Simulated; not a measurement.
# Structure of Ge₃N₄

Ge₃N₄, hexagonal, space group P6₃/m (No. 176), with a = 8.056 Å and c = 3.085 Å. The picture shows the structure after relaxing cell and atoms with PBEsol.

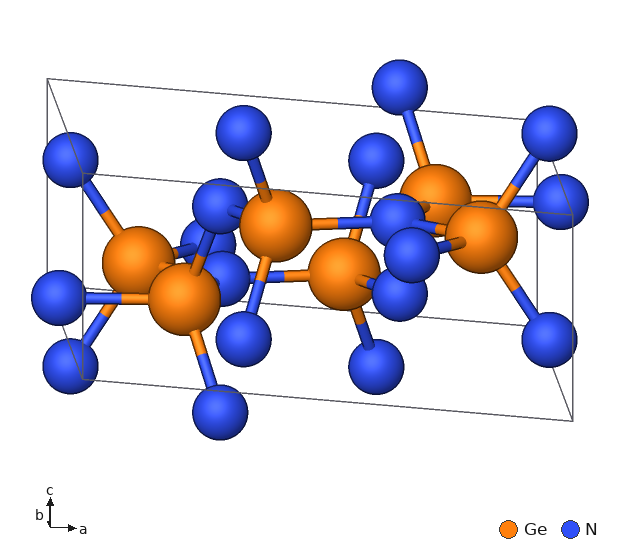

The frame is the conventional cell. Atoms beyond the cell are drawn where they complete the neighbours of those inside.

## Exercises

1. By how many N atoms is Ge surrounded, and in which shape?
2. And seen from N: to which atoms is it bound?
3. Which formula do these two numbers give?

## Answers

1. Four N, at the corners of a tetrahedron, 1.83–1.85 Å away.
2. To three Ge.
3. Each Ge has 4 bonds to N and each N has 3 to Ge, so there are 4/3 N for each Ge: Ge₃N₄.

The structure is taken as given: this run doesn't tell whether it is the form that the compound takes at room conditions.

The run (cell relaxation, PBEsol, Ge3N4, 14 atoms, k-mesh 4×4×9, cutoff 420 eV) took 38 s on 2 threads of Arm Neoverse V1, shared host.
